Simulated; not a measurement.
**Run report: C₂H₂O₂, molecular dynamics (part 1 of 2)**

The run: molecular dynamics of C₂H₂O₂. Method and program: RKS BLYP-d3bjatm/def2-SVP.

The geometry comes from this level: PBE0-D4/def2-TZVP. Figures and captions count atoms from 1; the log counts them from 0 in places.

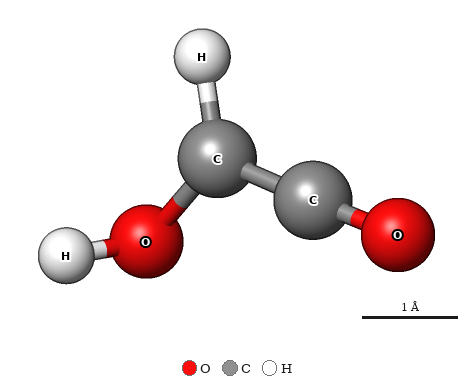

Figure 1. The starting structure (ball-and-stick view, seen at a tilt). Bond lengths as drawn: C–C 1.32 Å, C–H 1.08 Å, C–O 1.16 to 1.38 Å and H–O 0.96 Å.

**Summary**

- outcome: finished
- mean temperature over the second half: 271 K
- trajectory: 50 steps, 50 fs
- ensemble: nvt_nose_hoover
- temperature in the input: 700 K
- time step: 1 fs
- potential energy (last step): −6192.6711 eV
- mean-field energy (last step): −6192.5036 eV
- dispersion energy (last step): −0.1675 eV
- SCF solution under orbital rotations (last step): stable
- largest force (length of the vector) (last step): 2.514 eV/Å
- dipole moment (last step): 2.05 D
- hardware: 2 threads of Arm Neoverse V1, 23 GiB of memory available, shared host
- wall time: 35 s (CPU time 66 s)
- peak memory: 0.11 GiB

**Remarks**

So short a trajectory is not equilibrated. The temperature stays far from the 700 K of the thermostat over the second half: the run isn't equilibrated.

**The input**
```yaml
crystal:
  periodic: [false, false, false]
  atoms:
    - {symbol: O, position_ang: [0.682104, -1.992465, 0.800239]}
    - {symbol: C, position_ang: [0.449153, -0.969900, 0.307488]}
    - {symbol: C, position_ang: [0.207602, 0.191335, -0.266669]}
    - {symbol: O, position_ang: [-1.088271, 0.646099, -0.411517]}
    - {symbol: H, position_ang: [1.036551, 0.725502, -0.716835]}
    - {symbol: H, position_ang: [-1.245139, 1.335429, 0.241195]}
basis:
  gaussian: {orbitals: def2-SVP}
hamiltonian: {xc: {name: BLYP}, dispersion: d3bjatm}
md: {timestep: 1 fs, n_steps: 50, ensemble: nvt_nose_hoover, temperature: 700, initial_velocities: maxwell_boltzmann, seed: 941}
```

Command:
```bash
dft run in.yaml --threads 2 --pin off --events-out ev --progress --plain --max-ram 4352MiB
```

**Log**
```
Functional definition: BLYP
  name "BLYP"
  cite "Becke, Phys. Rev. A 38, 3098 (1988) doi:10.1103/PhysRevA.38.3098"
  cite "Lee, Yang & Parr, Phys. Rev. B 37, 785 (1988) doi:10.1103/PhysRevB.37.785"
  parameter beta = 0.0042
  parameter a = 0.04918
  parameter b = 0.132
  parameter c = 0.2533
  parameter d = 0.349
  exchange = b88_x(beta = beta)
  correlation = lyp_c(a = a, b = b, c = c, d = d)
718 factors; their error is unknown
mean field evaluation 1: about -6186.5928 eV, gradient 5.6e1 eV
mean field evaluation 2: about -6173.7052 eV, gradient 9.9e1 eV
mean field evaluation 4: about -6192.7494 eV, gradient 5.1e0 eV
mean field evaluation 8: about -6192.8034 eV, gradient 2.0e-1 eV
mean field evaluation 16: about -6192.7725 eV, gradient 5.1e-5 eV
mean field -6192.77254820 eV, -227.5801935343 hartree, gradient 5.1e-5 eV, S^2 0.000000; 0 other end points of the search recorded, 0 dependent functions left out
the calculation of the forces begins
reference -6192.77276321 eV, -227.5802014358 hartree; 15, 15 occupied and 51, 51 virtual orbitals, 718 factors
md step     0: t =     0.00 fs  T =   700.0 K  F+E_penalty+E_count = -6192.94263988 eV  E_kin = 0.361928 eV  conserved = -6192.58071188 eV  (26 SCF iters)
these checks for a lower state are left out or cut short: starts, cluster_reference, orbital_swaps, neighbouring_geometries, increment
718 factors; their error is unknown
mean field -6192.75272497 eV, -227.5794650442 hartree, gradient 2.0e-5 eV, S^2 0.000000; 0 other end points of the search recorded, 0 dependent functions left out
the calculation of the forces begins
reference -6192.75294662 eV, -227.5794731897 hartree; 15, 15 occupied and 51, 51 virtual orbitals, 718 factors
md step     1: t =     1.00 fs  T =   670.5 K  F+E_penalty+E_count = -6192.92235693 eV  E_kin = 0.346660 eV  conserved = -6192.57569777 eV  (31 SCF iters, 3 dispersion substeps)
[... from here on the SCF iterations and repeated set-up lines of each step are left out, up to the last step ...]
md step     2: t =     2.00 fs  T =   554.4 K  F+E_penalty+E_count = -6192.85647895 eV  E_kin = 0.286670 eV  conserved = -6192.56981343 eV  (30 SCF iters, 3 dispersion substeps)
md step     3: t =     3.00 fs  T =   509.5 K  F+E_penalty+E_count = -6192.83179552 eV  E_kin = 0.263433 eV  conserved = -6192.56838088 eV  (30 SCF iters, 3 dispersion substeps)
md step     4: t =     4.00 fs  T =   582.8 K  F+E_penalty+E_count = -6192.87230849 eV  E_kin = 0.301343 eV  conserved = -6192.57101257 eV  (32 SCF iters, 3 dispersion substeps)
md step     5: t =     5.00 fs  T =   692.6 K  F+E_penalty+E_count = -6192.93536076 eV  E_kin = 0.358084 eV  conserved = -6192.57736860 eV  (33 SCF iters, 3 dispersion substeps)
md step     6: t =     6.00 fs  T =   676.9 K  F+E_penalty+E_count = -6192.93010949 eV  E_kin = 0.349966 eV  conserved = -6192.58028491 eV  (32 SCF iters, 3 dispersion substeps)
md step     7: t =     7.00 fs  T =   527.4 K  F+E_penalty+E_count = -6192.84032516 eV  E_kin = 0.272691 eV  conserved = -6192.56782217 eV  (33 SCF iters, 3 dispersion substeps)
md step     8: t =     8.00 fs  T =   526.5 K  F+E_penalty+E_count = -6192.83910910 eV  E_kin = 0.272197 eV  conserved = -6192.56715422 eV  (32 SCF iters, 3 dispersion substeps)
md step     9: t =     9.00 fs  T =   681.6 K  F+E_penalty+E_count = -6192.93297260 eV  E_kin = 0.352433 eV  conserved = -6192.58085691 eV  (33 SCF iters, 3 dispersion substeps)
md step    10: t =    10.00 fs  T =   690.7 K  F+E_penalty+E_count = -6192.93528714 eV  E_kin = 0.357138 eV  conserved = -6192.57855568 eV  (31 SCF iters, 3 dispersion substeps)
md step    11: t =    11.00 fs  T =   546.4 K  F+E_penalty+E_count = -6192.85309264 eV  E_kin = 0.282520 eV  conserved = -6192.57106199 eV  (32 SCF iters, 3 dispersion substeps)
md step    12: t =    12.00 fs  T =   435.7 K  F+E_penalty+E_count = -6192.79235626 eV  E_kin = 0.225270 eV  conserved = -6192.56765209 eV  (32 SCF iters, 3 dispersion substeps)
md step    13: t =    13.00 fs  T =   460.9 K  F+E_penalty+E_count = -6192.80711730 eV  E_kin = 0.238287 eV  conserved = -6192.56948311 eV  (33 SCF iters, 3 dispersion substeps)
md step    14: t =    14.00 fs  T =   566.3 K  F+E_penalty+E_count = -6192.86806254 eV  E_kin = 0.292810 eV  conserved = -6192.57602259 eV  (31 SCF iters, 3 dispersion substeps)
md step    15: t =    15.00 fs  T =   575.5 K  F+E_penalty+E_count = -6192.87807186 eV  E_kin = 0.297577 eV  conserved = -6192.58140637 eV  (31 SCF iters, 3 dispersion substeps)
md step    16: t =    16.00 fs  T =   405.8 K  F+E_penalty+E_count = -6192.78024981 eV  E_kin = 0.209834 eV  conserved = -6192.57146013 eV  (28 SCF iters, 3 dispersion substeps)
md step    17: t =    17.00 fs  T =   312.2 K  F+E_penalty+E_count = -6192.72442864 eV  E_kin = 0.161406 eV  conserved = -6192.56417893 eV  (32 SCF iters, 3 dispersion substeps)
md step    18: t =    18.00 fs  T =   430.4 K  F+E_penalty+E_count = -6192.79940459 eV  E_kin = 0.222538 eV  conserved = -6192.57816068 eV  (33 SCF iters, 3 dispersion substeps)
md step    19: t =    19.00 fs  T =   477.4 K  F+E_penalty+E_count = -6192.82492388 eV  E_kin = 0.246845 eV  conserved = -6192.57955859 eV  (33 SCF iters, 3 dispersion substeps)
md step    20: t =    20.00 fs  T =   357.0 K  F+E_penalty+E_count = -6192.75546536 eV  E_kin = 0.184609 eV  conserved = -6192.57252188 eV  (33 SCF iters, 3 dispersion substeps)
md step    21: t =    21.00 fs  T =   230.0 K  F+E_penalty+E_count = -6192.68528206 eV  E_kin = 0.118939 eV  conserved = -6192.56815399 eV  (32 SCF iters, 3 dispersion substeps)
md step    22: t =    22.00 fs  T =   225.5 K  F+E_penalty+E_count = -6192.68305124 eV  E_kin = 0.116602 eV  conserved = -6192.56838894 eV  (32 SCF iters, 3 dispersion substeps)
md step    23: t =    23.00 fs  T =   333.6 K  F+E_penalty+E_count = -6192.74416926 eV  E_kin = 0.172490 eV  conserved = -6192.57379784 eV  (33 SCF iters, 3 dispersion substeps)
md step    24: t =    24.00 fs  T =   402.0 K  F+E_penalty+E_count = -6192.78620266 eV  E_kin = 0.207840 eV  conserved = -6192.58073641 eV  (32 SCF iters, 3 dispersion substeps)
md step    25: t =    25.00 fs  T =   296.7 K  F+E_penalty+E_count = -6192.72526030 eV  E_kin = 0.153392 eV  conserved = -6192.57450014 eV  (33 SCF iters, 3 dispersion substeps)
md step    26: t =    26.00 fs  T =   204.5 K  F+E_penalty+E_count = -6192.66669553 eV  E_kin = 0.105747 eV  conserved = -6192.56378016 eV  (33 SCF iters, 3 dispersion substeps)
md step    27: t =    27.00 fs  T =   325.5 K  F+E_penalty+E_count = -6192.74166260 eV  E_kin = 0.168313 eV  conserved = -6192.57641410 eV  (32 SCF iters, 3 dispersion substeps)
md step    28: t =    28.00 fs  T =   417.4 K  F+E_penalty+E_count = -6192.79261586 eV  E_kin = 0.215819 eV  conserved = -6192.58020783 eV  (32 SCF iters, 3 dispersion substeps)
md step    29: t =    29.00 fs  T =   335.7 K  F+E_penalty+E_count = -6192.74292281 eV  E_kin = 0.173561 eV  conserved = -6192.57314115 eV  (31 SCF iters, 3 dispersion substeps)
md step    30: t =    30.00 fs  T =   226.7 K  F+E_penalty+E_count = -6192.68166676 eV  E_kin = 0.117198 eV  conserved = -6192.56853908 eV  (31 SCF iters, 3 dispersion substeps)
md step    31: t =    31.00 fs  T =   223.9 K  F+E_penalty+E_count = -6192.68015835 eV  E_kin = 0.115743 eV  conserved = -6192.56873488 eV  (31 SCF iters, 3 dispersion substeps)
md step    32: t =    32.00 fs  T =   323.8 K  F+E_penalty+E_count = -6192.73604850 eV  E_kin = 0.167431 eV  conserved = -6192.57326125 eV  (33 SCF iters, 3 dispersion substeps)
md step    33: t =    33.00 fs  T =   394.3 K  F+E_penalty+E_count = -6192.77880378 eV  E_kin = 0.203886 eV  conserved = -6192.58000809 eV  (32 SCF iters, 3 dispersion substeps)
md step    34: t =    34.00 fs  T =   289.0 K  F+E_penalty+E_count = -6192.72097170 eV  E_kin = 0.149402 eV  conserved = -6192.57710078 eV  (28 SCF iters, 3 dispersion substeps)
md step    35: t =    35.00 fs  T =   136.4 K  F+E_penalty+E_count = -6192.62832576 eV  E_kin = 0.070536 eV  conserved = -6192.56360813 eV  (32 SCF iters, 3 dispersion substeps)
md step    36: t =    36.00 fs  T =   202.7 K  F+E_penalty+E_count = -6192.67171760 eV  E_kin = 0.104808 eV  conserved = -6192.57297301 eV  (32 SCF iters, 3 dispersion substeps)
md step    37: t =    37.00 fs  T =   314.8 K  F+E_penalty+E_count = -6192.73712569 eV  E_kin = 0.162749 eV  conserved = -6192.58083440 eV  (32 SCF iters, 3 dispersion substeps)
md step    38: t =    38.00 fs  T =   253.1 K  F+E_penalty+E_count = -6192.69839497 eV  E_kin = 0.130885 eV  conserved = -6192.57441782 eV  (32 SCF iters, 3 dispersion substeps)
md step    39: t =    39.00 fs  T =   130.2 K  F+E_penalty+E_count = -6192.62855981 eV  E_kin = 0.067343 eV  conserved = -6192.56844214 eV  (32 SCF iters, 3 dispersion substeps)
md step    40: t =    40.00 fs  T =   111.6 K  F+E_penalty+E_count = -6192.61753871 eV  E_kin = 0.057680 eV  conserved = -6192.56729543 eV  (33 SCF iters, 3 dispersion substeps)
md step    41: t =    41.00 fs  T =   234.1 K  F+E_penalty+E_count = -6192.68425662 eV  E_kin = 0.121041 eV  conserved = -6192.57097174 eV  (31 SCF iters, 3 dispersion substeps)
md step    42: t =    42.00 fs  T =   386.4 K  F+E_penalty+E_count = -6192.77006087 eV  E_kin = 0.199808 eV  conserved = -6192.57860428 eV  (32 SCF iters, 3 dispersion substeps)
md step    43: t =    43.00 fs  T =   378.7 K  F+E_penalty+E_count = -6192.76738648 eV  E_kin = 0.195788 eV  conserved = -6192.58070423 eV  (32 SCF iters, 3 dispersion substeps)
md step    44: t =    44.00 fs  T =   224.5 K  F+E_penalty+E_count = -6192.67285258 eV  E_kin = 0.116067 eV  conserved = -6192.56650233 eV  (31 SCF iters, 3 dispersion substeps)
md step    45: t =    45.00 fs  T =   231.9 K  F+E_penalty+E_count = -6192.67774583 eV  E_kin = 0.119920 eV  conserved = -6192.56802399 eV  (31 SCF iters, 3 dispersion substeps)
md step    46: t =    46.00 fs  T =   378.6 K  F+E_penalty+E_count = -6192.76534681 eV  E_kin = 0.195737 eV  conserved = -6192.58047501 eV  (32 SCF iters, 3 dispersion substeps)
md step    47: t =    47.00 fs  T =   378.1 K  F+E_penalty+E_count = -6192.76085008 eV  E_kin = 0.195510 eV  conserved = -6192.57705433 eV  (33 SCF iters, 3 dispersion substeps)
md step    48: t =    48.00 fs  T =   250.6 K  F+E_penalty+E_count = -6192.68739062 eV  E_kin = 0.129550 eV  conserved = -6192.57027791 eV  (32 SCF iters, 3 dispersion substeps)
md step    49: t =    49.00 fs  T =   169.7 K  F+E_penalty+E_count = -6192.64225269 eV  E_kin = 0.087761 eV  conserved = -6192.56742726 eV  (32 SCF iters, 3 dispersion substeps)
these checks for a lower state are left out or cut short: starts, cluster_reference, orbital_swaps, neighbouring_geometries, increment
718 factors; their error is unknown
mean field -6192.50341513 eV, -227.5703030765 hartree, gradient 1.7e-5 eV, S^2 0.000000; 0 other end points of the search recorded, 0 dependent functions left out
the calculation of the forces begins
reference -6192.50364671 eV, -227.5703115870 hartree; 15, 15 occupied and 51, 51 virtual orbitals, 718 factors
718 factors; their error is unknown
mean field evaluation 416: about -6192.5034 eV, gradient 4.5e-2 eV
mean field -6192.50341513 eV, -227.5703030765 hartree, gradient 1.8e-5 eV, S^2 0.000000; 1 other end points of the search recorded, 0 dependent functions left out
the calculation of the forces begins
reference -6192.50364671 eV, -227.5703115870 hartree; 15, 15 occupied and 51, 51 virtual orbitals, 718 factors
md step    50: t =    50.00 fs  T =   222.6 K  F+E_penalty+E_count = -6192.67091357 eV  E_kin = 0.115076 eV  conserved = -6192.56925727 eV  (26 SCF iters, 3 dispersion substeps)
```
